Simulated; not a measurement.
# NHS (singlet): one geometry, many settings at distance N1–S2 = 2.457 Å

What do other methods and options give for NHS (singlet) at this geometry, and how long do they take?

The runs use an electronic-structure code, Gaussian basis; the settings change from run to run.

23 further runs of the same task are left out: 2 for a known fault of the program, 1 for a mislabelled method, 17 that didn't finish, 3 set aside as unsound or not needed.

### Step 1. What is computed

The geometry derives from a PBE0/def2-TZVP stationary point (not a proven minimum). One bond is set to the value named and the two fragments are kept rigid.

3 atoms, charge 0, spin multiplicity 1.

Atoms are counted from 1 here; the program's logs count them from 0.

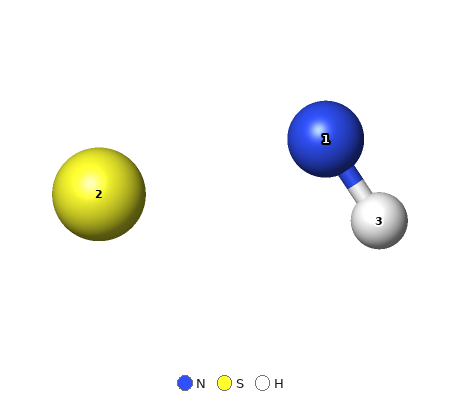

The geometry (nitrogen blue, sulfur yellow, hydrogen white); atoms are numbered from 1 in the order of the file.

### Step 2. CASSCF(4,5)/6-31G*

File in.yaml:

```yaml
crystal:
  periodic: [false, false, false]
  atoms:
    - {symbol: N, position_ang: [0.000000, -0.190071, 1.655268]}
    - {symbol: S, position_ang: [0.000000, 0.059817, -0.788991]}
    - {symbol: H, position_ang: [0.000000, 0.738378, 2.097508]}
basis:
  gaussian: {orbitals: "6-31G*"}
correlation: {active_space: {window: {electrons: 4, orbitals: 5}, states: [{multiplicity: 1, weights: [0.5, 0.5, 0.5]}], root: 1}}
output: {forces: true}
```

The run is started by

```console
dft run in.yaml --threads 1 --pin off --events-out ev --progress --plain --max-ram 2393MiB
```

Log:

```text
Functional definition: HF
  name "HF"
  cite "Fock, Z. Phys. 61, 126 (1930) doi:10.1007/BF01340294"
  parent pbe
  exchange = exact_x
  correlation = 0
584 factors; integrals over basis functions are off by at most 1.1e-7 eV
mean field evaluation 1: about -12304.7664 eV, gradient 1.4e1 eV
mean field evaluation 2: about -12304.7682 eV, gradient 1.4e1 eV
mean field evaluation 4: about -12305.4260 eV, gradient 5.3e0 eV
mean field evaluation 8: about -12305.2961 eV, gradient 2.8e-1 eV
mean field evaluation 16: about -12307.2013 eV, gradient 4.3e-3 eV
mean field evaluation 32: about -12306.4889 eV, gradient 3.7e-1 eV
mean field evaluation 64: about -12306.4905 eV, gradient 2.5e-4 eV
mean field evaluation 96: about -12304.7645 eV, gradient 1.4e1 eV
mean field evaluation 128: about -12306.4883 eV, gradient 2.3e-2 eV
mean field -12307.20134326 eV, -452.2813072441 hartree, gradient 4.8e-6 eV, S^2 0.000000; 10 other end points of the search recorded, 0 dependent functions left out
reference -12307.20134326 eV, -452.2813072441 hartree; 12, 12 occupied and 24, 24 virtual orbitals, 584 factors
state -12311.46079877 eV, -452.4378393469 hartree
state -12307.98216411 eV, -452.3100018810 hartree
state -12307.95749606 eV, -452.3090953469 hartree
the orbitals are reached from a further start. From the first start the search ends at -12307.34086969 eV, -452.2864347458 hartree
the calculation of the forces begins
Total energy: -12307.98216411 eV, -452.3100018810 hartree
Atom 0 at     0.000000    -0.190071     1.655268 Å, force    -0.000000     0.425382     0.209790 eV/Å
Atom 1 at     0.000000     0.059817    -0.788991 Å, force    -0.000000    -0.009584    -0.050579 eV/Å
Atom 2 at     0.000000     0.738378     2.097508 Å, force     0.000000    -0.415798    -0.159211 eV/Å
Dipole moment:     0.000000     0.315210     0.447660 e Å
```

Wall time 3.7 s (1 thread of Arm Neoverse V2, shared host).

From the report: 100 determinants; active occupations (of the averaged states) 1.44, 1.33, 0.80, 0.43, 0.00.

### Step 3. HF/cc-pVDZ

File in.yaml:

```yaml
crystal:
  periodic: [false, false, false]
  atoms:
    - {symbol: N, position_ang: [0.000000, -0.190071, 1.655268]}
    - {symbol: S, position_ang: [0.000000, 0.059817, -0.788991]}
    - {symbol: H, position_ang: [0.000000, 0.738378, 2.097508]}
basis:
  gaussian: {orbitals: cc-pVDZ}
magnetization: {spin_polarized: true, initial_magnetization: 0}
hamiltonian: {xc: hf}
output: {forces: true, orbitals: {seedname: orbitals}}
```

The command is unchanged.

Log, shortened:

```text
Functional definition: HF
  name "HF"
  cite "Fock, Z. Phys. 61, 126 (1930) doi:10.1007/BF01340294"
  parent pbe
[...]
375 factors; integrals over basis functions are off by at most 1.3e-3 eV
[...]
mean field -12312.09884335 eV, -452.4612870529 hartree, gradient 5.8e-6 eV, S^2 1.861415; 11 other end points of the search recorded, 0 dependent functions left out
[...]
reference -12312.09884335 eV, -452.4612870529 hartree; 12, 12 occupied and 25, 25 virtual orbitals, 375 factors
Total energy: -12312.09884335 eV, -452.4612870529 hartree
Atom 0 at     0.000000    -0.190071     1.655268 Å, force    -0.000000    -0.331865     0.447859 eV/Å
Atom 1 at     0.000000     0.059817    -0.788991 Å, force    -0.000000     0.140982    -0.229358 eV/Å
Atom 2 at     0.000000     0.738378     2.097508 Å, force     0.000000     0.190883    -0.218501 eV/Å
Dipole moment:     0.000000     0.293965     0.212070 e Å
```

It took 2.5 s on 1 thread of Arm Neoverse V2, shared host.

From the report: ⟨S²⟩ of the determinant 1.861 (pure singlet: 0.00). The determinant is far from a pure spin state, so its energy mixes those of several spin states (harmless only where they are near-degenerate, as at dissociation).

### Step 4. CCSD/cc-pVTZ-DK

File in.yaml:

```yaml
crystal:
  periodic: [false, false, false]
  atoms:
    - {symbol: N, position_ang: [0.000000, -0.190071, 1.655268]}
    - {symbol: S, position_ang: [0.000000, 0.059817, -0.788991]}
    - {symbol: H, position_ang: [0.000000, 0.738378, 2.097508]}
basis:
  gaussian: {orbitals: cc-pVTZ-DK}
magnetization: {spin_polarized: false}
hamiltonian: {xc: {name: r2SCAN}, pseudopotentials: {relativity: none}}
correlation: {method: ccsd, electrons: valence}
```

Same command.

Log, shortened:

```text
Functional definition: r2SCAN
  name "r2SCAN"
  cite "Furness, Kaplan, Ning, Perdew & Sun, J. Phys. Chem. Lett. 11, 8208 (2020) doi:10.1021/acs.jpclett.0c02405"
  cite "Furness, Kaplan, Ning, Perdew & Sun, J. Phys. Chem. Lett. 11, 9248 (2020) doi:10.1021/acs.jpclett.0c03077"
  parent r2scan
[...]
453 factors; integrals over basis functions are off by at most 1.2e-3 eV
[...]
mean field -12326.80599801 eV, -453.0017650177 hartree, gradient 2.1e-6 eV, S^2 0.000000; 10 other end points of the search recorded, 0 dependent functions left out; unrestricted orbitals would lower it
unrestricted determinant -12304.99366921 eV, -452.2001767192 hartree, S^2 1.8667
6 core orbitals not correlated: weight in the atoms' cores, before any rotation towards them, 1.000 or more for the frozen orbitals, at most 0.000 for the correlated occupied ones
reference -12298.48067074 eV, -451.9608284401 hartree; 6, 6 occupied and 66, 66 virtual orbitals, 453 factors
second order -16.07866174 eV of doubles, -0.48955483 eV of singles
cycle   1  -12.23352192 eV  change   -3.9e-1 eV  update   1.3e-1
[...]
cycle  20  -13.69033788 eV  change   -6.8e-7 eV  update   3.4e-6
WARN: these amplitudes may be one of several solutions (largest doubles amplitude 0.43, level shift 7.46 eV)
WARN: the results are in doubt because the basis set is contracted for relativity, which is off
Total energy: -12312.17100862 eV, -452.4639390777 hartree
In doubt: the basis set is contracted for relativity, which is off
```

Run time: 14 s. Hardware: 1 thread of Arm Neoverse V2, shared host.

From the report: correlation -13.6903 eV; T1 0.016; largest double amplitude 0.43. The orbitals are Kohn-Sham ones, so correlation energy and T1 don't compare with those on Hartree-Fock orbitals. Mind the lines of doubt at the end of the log.

### Step 5. CCSD on UHF/def2-SVPD

File in.yaml:

```yaml
crystal:
  periodic: [false, false, false]
  atoms:
    - {symbol: N, position_ang: [0.000000, -0.190071, 1.655268]}
    - {symbol: S, position_ang: [0.000000, 0.059817, -0.788991]}
    - {symbol: H, position_ang: [0.000000, 0.738378, 2.097508]}
basis:
  gaussian: {orbitals: def2-SVPD}
magnetization: {spin_polarized: true, initial_magnetization: 0}
correlation: {method: ccsd, electrons: valence}
output: {forces: true}
```

Same command.

Log, shortened:

```text
Functional definition: HF
  name "HF"
  cite "Fock, Z. Phys. 61, 126 (1930) doi:10.1007/BF01340294"
  parent pbe
[...]
518 factors; integrals over basis functions are off by at most 1.5e-3 eV
[...]
mean field -12307.36056149 eV, -452.2871584060 hartree, gradient 3.8e-6 eV, S^2 1.864133; 30 other end points of the search recorded, 0 dependent functions left out
determinant -12307.36056149 eV, -452.2871584060 hartree, with singles and doubles -12314.27969324 eV, -452.5414318079 hartree
determinant -12307.35472494 eV, -452.2869439167 hartree, with singles and doubles -12314.27243153 eV, -452.5411649450 hartree
determinant -12306.56807523 eV, -452.2580350732 hartree, with singles and doubles -12313.39395334 eV, -452.5088814672 hartree
determinant -12306.19436974 eV, -452.2443016499 hartree, with singles and doubles -12313.56782499 eV, -452.5152711323 hartree
[...]
6 core orbitals not correlated: weight in the atoms' cores, before any rotation towards them, 1.000 or more for the frozen orbitals, at most 0.000 for the correlated occupied ones
reference -12307.36056149 eV, -452.2871584060 hartree; 6, 6 occupied and 43, 43 virtual orbitals, 518 factors
second order -5.75172538 eV of doubles, -0.00000000 eV of singles
cycle   1  -6.96619036 eV  change    3.4e-6 eV  update   5.4e-6
[...]
cycle   9  -6.96616428 eV  change   -3.4e-9 eV  update   2.4e-9
WARN: the results are in doubt because among natural orbitals full CI differs from the method by -0.086 eV
[...]
Total energy: -12314.32672577 eV, -452.5431602215 hartree
Atom 0 at     0.000000    -0.190071     1.655268 Å, force     0.000000    -0.879961    -1.026652 eV/Å
Atom 1 at     0.000000     0.059817    -0.788991 Å, force    -0.000000     0.085617     1.195433 eV/Å
Atom 2 at     0.000000     0.738378     2.097508 Å, force    -0.000000     0.794344    -0.168781 eV/Å
Dipole moment:     0.000000     0.255639     0.156625 e Å
In doubt: among natural orbitals full CI differs from the method by -0.086 eV
```

It took 42 s on 1 thread of Arm Neoverse V2, shared host.

From the report: ⟨S²⟩ of the determinant 1.864 (pure singlet: 0.00); correlation -6.9662 eV; T1 0.038; largest double amplitude 0.07. The determinant is far from a pure spin state, so its energy mixes those of several spin states (harmless only where they are near-degenerate, as at dissociation). The program marks this result as in doubt; its last lines say why.

### Step 6. The runs in one table

 † marks a result that the program doubts.

```
                                            level  correlated  functions  energy (eV)   time
CASSCF(4,5)/6-31G* (excited root 1 of an average)                     36  -12307.9822  3.7 s
                                       HF/cc-pVDZ                     37  -12312.0988  2.5 s
           CCSD/cc-pVTZ-DK (on r2SCAN orbitals) †     valence         78  -12312.1710   14 s
                          CCSD on UHF/def2-SVPD †     valence         55  -12314.3267   42 s
```

### Step 7. What came out

| quantity | value |
| --- | --- |
| runs | 4 |
| quickest | HF/cc-pVDZ, 2.5 s |
| slowest | CCSD on UHF/def2-SVPD †, 42 s |

What this shows: Total energies in different bases, with other cores or another treatment of relativity can't be set against each other. CCSD on UHF/def2-SVPD † took 16 times as long as HF/cc-pVDZ; the jobs differ in more than the method.
